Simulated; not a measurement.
# Phonon dispersion of BaIr₂P₂

BaIr₂P₂ in the tetragonal space group I4/mmm; a = 3.913 Å and c = 12.415 Å. The plot shows phonons computed with LDA by linear response on a 4 × 4 × 4 mesh of wavevectors (a plane-wave cutoff of 420 eV and 12 × 12 × 12 k-points), at the computed lattice constants. The density of states is smoothed a little.

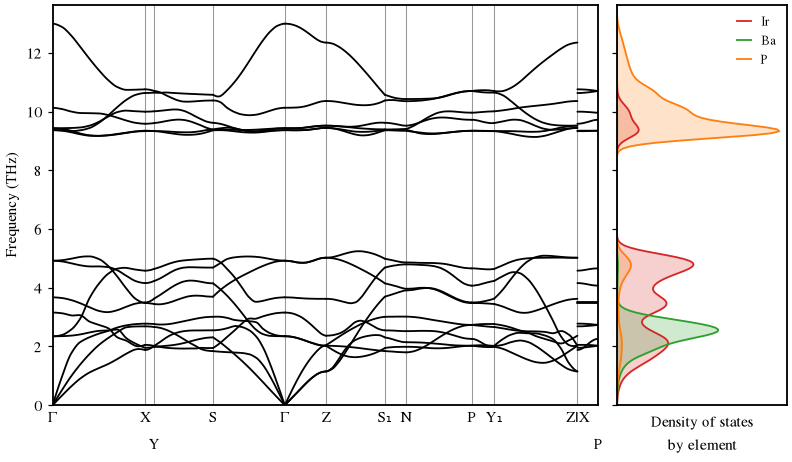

## Exercises

1. What is the widest gap in the spectrum on these lines?
2. How many atoms does the primitive cell hold, judging by the number of branches?
3. Which of the acoustic branches coincide along a line from Γ?
4. What is the highest frequency on the path, in THz and in cm⁻¹?

## Answers

1. It runs from 5.24 to 9.13 THz, with nine branches below it.
2. Five: there are 15 branches, three for each atom.
3. Along Γ–Z, for example, the two lowest branches coincide: they are the transverse acoustic pair, which reaches 1.15 THz at Z.
4. 12.99 THz, which is 433 cm⁻¹.

Under the gap Ir carries about 60 % of the kinetic energy, over it P carries about 90 %.

Cost of the run (DFPT phonons, LDA, BaP2Ir2, 5 atoms, k-mesh 12×12×12, cutoff 420 eV, q-mesh 4×4×4): 24 s of wall time on 1 × NVIDIA GB200 with 16 threads of Arm Neoverse V2, shared host.
